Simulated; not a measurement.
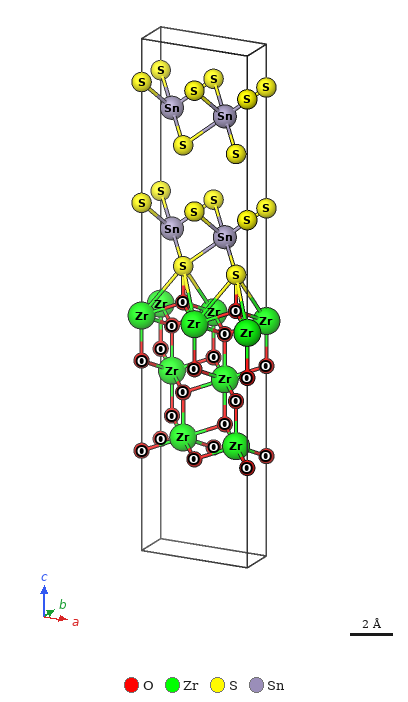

Fig. 1: The input geometry (ball-and-stick view of the 2 × 1 repeat of the cell, with the vacuum cut short, seen slightly off an axis). An atom can appear more than once, as a periodic image.

# Geometry relaxation of Zr3Sn2S4O6 (part 1 of 3)

System: Zr3Sn2S4O6 (interface cell, 15 atoms in the cell).
Method: DFT PBE+D3(BJ), scalar-relativistic, plane waves, PAW, no spin polarisation.

The structure derives from an entry of the Crystallography Open Database. It belongs to a series of runs on one base structure; here: film shifted by (0, 0) in the plane.

The input:
```yaml
crystal:
  lattice:
    - [3.597451258, 0.0, 0.0]
    - [-1.798725629, 3.1154841783, 0.0]
    - [0.0, 0.0, 33.0280127518]
  atoms:
    - { symbol: O, position: [0.0, 0.0, 0.2270799656] }
    - { symbol: Zr, position: [0.6666666667, 0.3333333333, 0.2493134154] }
    - { symbol: O, position: [0.3333333333, 0.6666666667, 0.2715468652] }
    - { symbol: O, position: [0.6666666667, 0.3333333333, 0.3160137648] }
    - { symbol: Zr, position: [0.3333333333, 0.6666666667, 0.3382472145] }
    - { symbol: O, position: [0.0, 0.0, 0.3604806643] }
    - { symbol: O, position: [0.3333333333, 0.6666666667, 0.4049475639] }
    - { symbol: Zr, position: [0.0, 0.0, 0.4271810137] }
    - { symbol: O, position: [0.6666666667, 0.3333333333, 0.4494144635] }
    - { symbol: S, position: [0.6666666667, 0.3333333333, 0.5030053354] }
    - { symbol: Sn, position: [0.3333333333, 0.6666666667, 0.5485258486] }
    - { symbol: S, position: [0.0, 0.0, 0.5940463618] }
    - { symbol: S, position: [0.6666666667, 0.3333333333, 0.681879008] }
    - { symbol: Sn, position: [0.3333333333, 0.6666666667, 0.7273995212] }
    - { symbol: S, position: [0.0, 0.0, 0.7729200344] }
basis:
  ecutwfc: 420
kpoints:
  mp_grid: { grid: [9, 9, 1] }
hamiltonian:
  xc: pbe
  dispersion: d3bj
scf:
  occupations: { method: gaussian, width: 0.05 }
output:
  forces: true
  eigenvalues: true
  populations: true
  write_density: true
  write_potential: true
  elf: true
  volumetric_format: npy
relax:
  adjacent_minimum: "off"
  f_tol: 0.03
  max_steps: 70
efield:
  axis: 3
  dipole_correction: true
  ramp_width: 0.04
```

Hardware: 4 threads of Intel Xeon (Granite Rapids), 32 GiB of memory available, shared host.

Launched with:
```bash
dft run input.yaml --threads 4 --pin off --max-ram 10240MiB --backend cpu --events-out ev --progress --plain --runs-dir out
```

Log:
```
Engine: dft, x86_64-unknown-linux-gnu
Pseudopotentials: kind: paw
Pseudopotential: O, paw, valence charge 6, recommended cutoff 420 eV (normal), O.paw
Pseudopotential: Zr, paw, valence charge 12, recommended cutoff 420 eV (normal), Zr.paw
Pseudopotential: S, paw, valence charge 6, recommended cutoff 420 eV (normal), S.paw
Pseudopotential: Sn, paw, valence charge 14, recommended cutoff 420 eV (normal), Sn.paw
Functional definition: PBE
  parameter kappa = 0.804
  parameter beta = 0.06672455060314922
  exchange = pbe_x(kappa = kappa, mu = beta*pi^2/3)
  correlation = pbe_c(beta = beta)
Crystal: 15 atoms, lattice volume = 370.171 Å³
Basis set: ecut = 420 eV, 7155 PW (Γ), exchange–correlation on 50×50×450 points (8 copies of the dense FFT grid, shifted against one another)
Bands: 77, of which v1, the nominal top of the filled ones, is band 62 counted from 1 (61 counted from 0)
Symmetry: 6 space group operations
Space group: P3m1 (ITA 156), of the structure as read, at distance tolerance 7.2e-5 Å
k-points: 12 of 81 (time reversal used)
Non-local potential: O, projectors of the file, l = 0: 2, l = 1: 2, l = 2: 1
Non-local potential: Zr, projectors of the file, l = 0: 3, l = 1: 2, l = 2: 2, l = 3: 2
Non-local potential: S, projectors of the file, l = 0: 2, l = 1: 2, l = 2: 2
Non-local potential: Sn, projectors of the file, l = 0: 2, l = 1: 2, l = 2: 2, l = 3: 2
PAW form: soft (Blöchl's): semilocal exchange-correlation on the pseudo side does not see the compensation charge
PAW one-centre angular grid: O, 110 points (default); XC on 64 Gauss nodes
PAW one-centre angular grid: Zr, 590 points (default); XC on 64 Gauss nodes
PAW one-centre angular grid: S, 110 points (default); XC on 64 Gauss nodes
PAW one-centre angular grid: Sn, 590 points (default); XC on 64 Gauss nodes
Initial density: superposition of atomic densities (neutral atoms: chi_scale 0, normalization atom), corrected by the library's trained network
Initial wavefunctions: pseudopotential atomic-orbital guess
Functional: x = pbe(κ = 0.804, μ = 0.2195149727645171), c = pbe(β = 0.06672455060314922)
SCF iter   1: F=—  HF=-31630.164976 eV  |F-HF|=—  |Δ(HF+E_count)|=         —  Δρ=6.38e-3  dr2=3.96e0  ethr=1.77e-3  p=0.008 e·Å  D=3.91e-3 V/Å  ΔV_dip=-0.13 eV  dr2_dipole=1.59e0  V_vac-E_F(+/−)=5.21/5.34 eV  ⟨swp⟩=8.3  Hψ=4404  notcnv=0  defer=23
efield: sawtooth ramp at fractional position 0.9800 (placed from the atoms, in the widest stretch of the axis that holds none; the zero of the levels goes with the place), width 0.0400; the density the first Hamiltonian is built on has a dipole p = 0.008 e·Å; the dipole correction subtracts the counter field D = 3.91e-3 V/Å, which shifts the + side's vacuum level by -0.13 eV against the − side's; the planar-averaged density in the ramp window peaks in size at 4.2e-5 e/Å³
preconditioner: auto → LDOS  [metal: Δε(μ)=0.039 eV  Ē_g=13.261 eV  σ=0.050 eV  W_gap=0.39  n_scr=88 (ndim 8)  ℏωp=19.3 eV  f_vac=0.378  D(μ)=1.64/eV (n_scr^D=8)  β→1.0]
SCF iter   2: F=—  HF=-31657.095631 eV  |F-HF|=—  |Δ(HF+E_count)|=    2.69e1  Δρ=1.35e-1  dr2=4.19e3  ethr=1.77e-3  p=-0.519 e·Å  D=-2.54e-1 V/Å  ΔV_dip=8.39 eV  dr2_dipole=3.79e3  V_vac-E_F(+/−)=8.23/-0.16 eV  ⟨swp⟩=6.0  Hψ=2162  notcnv=0  defer=103  recentre
SCF iter   3: F=—  HF=-31630.123677 eV  |F-HF|=—  |Δ(HF+E_count)|=    2.70e1  Δρ=5.26e-3  dr2=3.42e0  ethr=1.77e-3  p=0.002 e·Å  D=9.99e-4 V/Å  ΔV_dip=-0.03 eV  dr2_dipole=1.43e0  V_vac-E_F(+/−)=5.23/5.26 eV  ⟨swp⟩=3.8  Hψ=1769  notcnv=0  defer=80
SCF iter   4: F=—  HF=-31630.078739 eV  |F-HF|=—  |Δ(HF+E_count)|=   4.49e-2  Δρ=4.37e-3  dr2=2.75e0  ethr=1.77e-3  p=0.026 e·Å  D=1.27e-2 V/Å  ΔV_dip=-0.42 eV  dr2_dipole=1.44e0  V_vac-E_F(+/−)=5.18/5.60 eV  ⟨swp⟩=1.0  Hψ=1068  notcnv=0  defer=84
SCF iter   5: F=—  HF=-31629.978461 eV  |F-HF|=—  |Δ(HF+E_count)|=   1.00e-1  Δρ=3.08e-3  dr2=1.40e0  ethr=1.77e-3  p=0.031 e·Å  D=1.51e-2 V/Å  ΔV_dip=-0.50 eV  dr2_dipole=1.03e0  V_vac-E_F(+/−)=5.13/5.63 eV  ⟨swp⟩=1.8  Hψ=985  notcnv=0  defer=90
SCF iter   6: F=—  HF=-31629.951630 eV  |F-HF|=—  |Δ(HF+E_count)|=   2.68e-2  Δρ=2.59e-3  dr2=1.10e0  ethr=1.13e-3  p=0.041 e·Å  D=1.99e-2 V/Å  ΔV_dip=-0.66 eV  dr2_dipole=9.89e-1  V_vac-E_F(+/−)=5.10/5.76 eV  ⟨swp⟩=1.2  Hψ=917  notcnv=0  defer=112
SCF iter   7: F=—  HF=-31629.937604 eV  |F-HF|=—  |Δ(HF+E_count)|=   1.40e-2  Δρ=2.21e-3  dr2=1.03e0  ethr=8.87e-4  p=0.037 e·Å  D=1.80e-2 V/Å  ΔV_dip=-0.60 eV  dr2_dipole=9.44e-1  V_vac-E_F(+/−)=5.11/5.70 eV  ⟨swp⟩=1.0  Hψ=849  notcnv=0  defer=114
SCF iter   8: F=—  HF=-31629.922694 eV  |F-HF|=—  |Δ(HF+E_count)|=   1.49e-2  Δρ=2.08e-3  dr2=9.50e-1  ethr=8.34e-4  p=0.030 e·Å  D=1.48e-2 V/Å  ΔV_dip=-0.49 eV  dr2_dipole=8.75e-1  V_vac-E_F(+/−)=5.11/5.60 eV  ⟨swp⟩=1.1  Hψ=918  notcnv=0  defer=114
SCF iter   9: F=—  HF=-31629.905934 eV  |F-HF|=—  |Δ(HF+E_count)|=   1.68e-2  Δρ=2.01e-3  dr2=8.45e-1  ethr=7.66e-4  p=0.022 e·Å  D=1.06e-2 V/Å  ΔV_dip=-0.35 eV  dr2_dipole=7.86e-1  V_vac-E_F(+/−)=5.12/5.47 eV  ⟨swp⟩=1.1  Hψ=917  notcnv=0  defer=113
SCF iter  10: F=—  HF=-31629.881494 eV  |F-HF|=—  |Δ(HF+E_count)|=   2.44e-2  Δρ=1.99e-3  dr2=6.80e-1  ethr=6.81e-4  p=0.010 e·Å  D=4.70e-3 V/Å  ΔV_dip=-0.16 eV  dr2_dipole=6.57e-1  V_vac-E_F(+/−)=5.13/5.28 eV  ⟨swp⟩=1.8  Hψ=865  notcnv=0  defer=110
SCF iter  11: F=—  HF=-31629.838290 eV  |F-HF|=—  |Δ(HF+E_count)|=   4.32e-2  Δρ=2.14e-3  dr2=3.92e-1  ethr=5.48e-4  p=-0.016 e·Å  D=-7.96e-3 V/Å  ΔV_dip=0.26 eV  dr2_dipole=4.11e-1  V_vac-E_F(+/−)=5.15/4.89 eV  ⟨swp⟩=2.8  Hψ=1159  notcnv=0  defer=93
SCF iter  12: F=—  HF=-31629.778466 eV  |F-HF|=—  |Δ(HF+E_count)|=   5.98e-2  Δρ=2.46e-3  dr2=7.72e-2  ethr=3.16e-4  p=-0.087 e·Å  D=-4.24e-2 V/Å  ΔV_dip=1.40 eV  dr2_dipole=6.45e-2  V_vac-E_F(+/−)=5.25/3.85 eV  ⟨swp⟩=3.5  Hψ=1334  notcnv=0  defer=80
SCF iter  13: F=—  HF=-31629.765243 eV  |F-HF|=—  |Δ(HF+E_count)|=   1.32e-2  Δρ=8.80e-4  dr2=5.10e-2  ethr=6.23e-5  p=-0.127 e·Å  D=-6.20e-2 V/Å  ΔV_dip=2.05 eV  dr2_dipole=2.38e-2  V_vac-E_F(+/−)=5.37/3.32 eV  ⟨swp⟩=2.4  Hψ=1308  notcnv=0  defer=80
SCF iter  14: F=—  HF=-31629.762543 eV  |F-HF|=—  |Δ(HF+E_count)|=   2.70e-3  Δρ=8.85e-4  dr2=2.18e-2  ethr=4.11e-5  p=-0.134 e·Å  D=-6.56e-2 V/Å  ΔV_dip=2.17 eV  dr2_dipole=8.11e-3  V_vac-E_F(+/−)=5.45/3.29 eV  ⟨swp⟩=1.2  Hψ=938  notcnv=0  defer=80
SCF iter  15: F=—  HF=-31629.759334 eV  |F-HF|=—  |Δ(HF+E_count)|=   3.21e-3  Δρ=5.23e-4  dr2=3.73e-3  ethr=1.76e-5  p=-0.149 e·Å  D=-7.27e-2 V/Å  ΔV_dip=2.40 eV  dr2_dipole=5.65e-4  V_vac-E_F(+/−)=5.62/3.22 eV  ⟨swp⟩=2.1  Hψ=1085  notcnv=0  defer=80
SCF iter  16: F=—  HF=-31629.758897 eV  |F-HF|=—  |Δ(HF+E_count)|=   4.37e-4  Δρ=3.81e-4  dr2=5.74e-4  ethr=3.01e-6  p=-0.150 e·Å  D=-7.33e-2 V/Å  ΔV_dip=2.42 eV  dr2_dipole=3.65e-6  V_vac-E_F(+/−)=5.72/3.30 eV  ⟨swp⟩=2.0  Hψ=1349  notcnv=0  defer=83
SCF iter  17: F=—  HF=-31629.758905 eV  |F-HF|=—  |Δ(HF+E_count)|=   8.40e-6  Δρ=1.98e-4  dr2=2.66e-4  ethr=4.63e-7  p=-0.149 e·Å  D=-7.29e-2 V/Å  ΔV_dip=2.41 eV  dr2_dipole=3.46e-7  V_vac-E_F(+/−)=5.71/3.30 eV  ⟨swp⟩=2.1  Hψ=1263  notcnv=0  defer=83
SCF iter  18: F=-31629.758909 eV  HF=-31629.758906 eV  |F-HF|=2.65e-6  |Δ(HF+E_count)|=   8.09e-7  Δρ=6.30e-5  dr2=1.02e-5  ethr=1.81e-8  p=-0.149 e·Å  D=-7.30e-2 V/Å  ΔV_dip=2.41 eV  dr2_dipole=3.71e-7  V_vac-E_F(+/−)=5.73/3.31 eV  ⟨swp⟩=26.7  Hψ=11173  notcnv=0
SCF 1 converged in 18 iterations: F = -31629.758909 eV  dr2 = 1.02e-5
  greatest PAW one-centre occupation: 0.995 electrons in one spin orbital (limit 2), on the Zr atom at site 7 (counted from 0), in its partial waves of l = 0
relax step   1: F+E_penalty+E_count = -31629.75890884 eV  Δ(F+E_penalty+E_count) = +0.000e0 eV  max|allowed force component| = 4.478e0 eV/Å  Δτ_max = 0.0000 Å  (18 SCF iters, dr2 threshold 2.25e-5 eV, accepted)
Initial density: handed on by an earlier stage of this run
Initial wavefunctions: those handed on with the density
iter 1 solved again at ethr=4.05e-4 eV; its pass at ethr=3.10e-3 eV (dr2=5.02e-1 eV) is discarded
SCF iter   1: F=—  HF=-31630.693744 eV  |F-HF|=—  |Δ(HF+E_count)|=         —  Δρ=7.76e-3  dr2=5.03e-1  ethr=4.05e-4  p=-0.149 e·Å  D=-7.30e-2 V/Å  ΔV_dip=2.41 eV  dr2_dipole=1.46e-2  V_vac-E_F(+/−)=5.89/3.48 eV  ⟨swp⟩=1.4  Hψ=3672  notcnv=0  defer=85
efield: sawtooth ramp at fractional position 0.9800 (handed on by an earlier solve), width 0.0400; the density the first Hamiltonian is built on has a dipole p = -0.149 e·Å; the dipole correction subtracts the counter field D = -7.30e-2 V/Å, which shifts the + side's vacuum level by +2.41 eV against the − side's; the planar-averaged density in the ramp window peaks in size at 2.8e-6 e/Å³
preconditioner: auto → Resta (q_TF=auto, 2.274 Å⁻¹)  ε∞=3.2  [insulator: Δε(μ)=0.385 eV  Ē_g=12.909 eV  σ=0.050 eV  W_gap=1.00  n_scr=88 (ndim 8)  ℏωp=19.3 eV  f_vac=0.377  D(μ)=0.00/eV (n_scr^D=0)  ε∞_Penn≈3.2  vacuum switching on, ρ_ref=1.2e-2 e/Å³]
SCF iter   2: F=—  HF=-31630.633724 eV  |F-HF|=—  |Δ(HF+E_count)|=   6.00e-2  Δρ=5.97e-3  dr2=4.41e-1  ethr=4.05e-4  p=-0.108 e·Å  D=-5.30e-2 V/Å  ΔV_dip=1.75 eV  dr2_dipole=9.90e-2  V_vac-E_F(+/−)=5.30/3.56 eV  ⟨swp⟩=3.3  Hψ=1764  notcnv=0  defer=83
SCF iter   3: F=—  HF=-31630.631039 eV  |F-HF|=—  |Δ(HF+E_count)|=   2.69e-3  Δρ=3.65e-3  dr2=6.62e-1  ethr=3.55e-4  p=-0.171 e·Å  D=-8.38e-2 V/Å  ΔV_dip=2.77 eV  dr2_dipole=2.63e-1  V_vac-E_F(+/−)=6.06/3.30 eV  ⟨swp⟩=2.5  Hψ=1491  notcnv=0  defer=87
SCF iter   4: F=—  HF=-31630.597592 eV  |F-HF|=—  |Δ(HF+E_count)|=   3.34e-2  Δρ=2.30e-3  dr2=7.35e-2  ethr=3.55e-4  p=-0.117 e·Å  D=-5.71e-2 V/Å  ΔV_dip=1.89 eV  dr2_dipole=1.58e-2  V_vac-E_F(+/−)=5.60/3.72 eV  ⟨swp⟩=2.3  Hψ=1151  notcnv=0  defer=80
SCF iter   5: F=—  HF=-31630.591073 eV  |F-HF|=—  |Δ(HF+E_count)|=   6.52e-3  Δρ=9.03e-4  dr2=6.77e-3  ethr=5.93e-5  p=-0.121 e·Å  D=-5.92e-2 V/Å  ΔV_dip=1.96 eV  dr2_dipole=1.79e-3  V_vac-E_F(+/−)=5.62/3.67 eV  ⟨swp⟩=2.0  Hψ=917  notcnv=0  defer=80
SCF iter   6: F=—  HF=-31630.590959 eV  |F-HF|=—  |Δ(HF+E_count)|=   1.14e-4  Δρ=3.62e-4  dr2=3.83e-4  ethr=5.46e-6  p=-0.125 e·Å  D=-6.12e-2 V/Å  ΔV_dip=2.02 eV  dr2_dipole=4.22e-5  V_vac-E_F(+/−)=5.66/3.64 eV  ⟨swp⟩=2.1  Hψ=1077  notcnv=0  defer=80
SCF iter   7: F=—  HF=-31630.591068 eV  |F-HF|=—  |Δ(HF+E_count)|=   1.09e-4  Δρ=1.21e-4  dr2=1.98e-4  ethr=3.09e-7  p=-0.124 e·Å  D=-6.05e-2 V/Å  ΔV_dip=2.00 eV  dr2_dipole=5.22e-7  V_vac-E_F(+/−)=5.64/3.64 eV  ⟨swp⟩=2.2  Hψ=1279  notcnv=0  defer=81
SCF iter   8: F=-31630.591071 eV  HF=-31630.591071 eV  |F-HF|=1.50e-7  |Δ(HF+E_count)|=   3.28e-6  Δρ=5.63e-5  dr2=1.21e-5  ethr=8.06e-8  p=-0.124 e·Å  D=-6.07e-2 V/Å  ΔV_dip=2.00 eV  dr2_dipole=2.75e-6  V_vac-E_F(+/−)=5.65/3.65 eV  ⟨swp⟩=25.2  Hψ=10306  notcnv=0
SCF 2 converged in 8 iterations: F = -31630.591071 eV  dr2 = 1.21e-5
relax step   2: F+E_penalty+E_count = -31630.59107089 eV  Δ(F+E_penalty+E_count) = -8.322e-1 eV  max|allowed force component| = 3.548e0 eV/Å  Δτ_max = 0.1946 Å  (8 SCF iters, dr2 threshold 1.00e-4 eV, accepted)
[... from here on the SCF iterations and repeated set-up lines of each step are left out, up to the last step ...]
SCF 3 converged in 7 iterations: F = -31631.392705 eV  dr2 = 2.04e-5
relax step   3: F+E_penalty+E_count = -31631.39270481 eV  Δ(F+E_penalty+E_count) = -8.016e-1 eV  max|allowed force component| = 3.541e0 eV/Å  Δτ_max = 0.1940 Å  (7 SCF iters, dr2 threshold 1.00e-4 eV, accepted)
SCF 4 converged in 7 iterations: F = -31632.126135 eV  dr2 = 3.83e-5
relax step   4: F+E_penalty+E_count = -31632.12613509 eV  Δ(F+E_penalty+E_count) = -7.334e-1 eV  max|allowed force component| = 2.045e0 eV/Å  Δτ_max = 0.1946 Å  (7 SCF iters, dr2 threshold 1.00e-4 eV, accepted)
SCF 5 converged in 7 iterations: F = -31632.543983 eV  dr2 = 2.75e-5
relax step   5: F+E_penalty+E_count = -31632.54398321 eV  Δ(F+E_penalty+E_count) = -4.178e-1 eV  max|allowed force component| = 9.668e-1 eV/Å  Δτ_max = 0.2000 Å  (7 SCF iters, dr2 threshold 1.00e-4 eV, accepted)
SCF 6 converged in 7 iterations: F = -31632.733006 eV  dr2 = 1.81e-5
relax step   6: F+E_penalty+E_count = -31632.73300564 eV  Δ(F+E_penalty+E_count) = -1.890e-1 eV  max|allowed force component| = 2.875e-1 eV/Å  Δτ_max = 0.1904 Å  (7 SCF iters, dr2 threshold 1.00e-4 eV, accepted)
SCF 7 converged in 8 iterations: F = -31632.805168 eV  dr2 = 6.42e-6
relax step   7: F+E_penalty+E_count = -31632.80516755 eV  Δ(F+E_penalty+E_count) = -7.216e-2 eV  max|allowed force component| = 1.976e-1 eV/Å  Δτ_max = 0.2000 Å  (8 SCF iters, dr2 threshold 7.31e-6 eV, accepted)
SCF 8 converged in 9 iterations: F = -31632.827284 eV  dr2 = 2.13e-7
relax step   8: F+E_penalty+E_count = -31632.82728437 eV  Δ(F+E_penalty+E_count) = -2.212e-2 eV  max|allowed force component| = 1.918e-1 eV/Å  Δτ_max = 0.1951 Å  (9 SCF iters, dr2 threshold 3.45e-6 eV, accepted)
SCF 9 converged in 7 iterations: F = -31632.834049 eV  dr2 = 1.68e-6
```

Cost: the PBE+D3(BJ) relaxation behind this (15 atoms in its input) took 74 s (wall time) on 4 threads of Intel Xeon 6975P-C (Granite Rapids). The machine was shared, so the time is rough. The program was a development build.
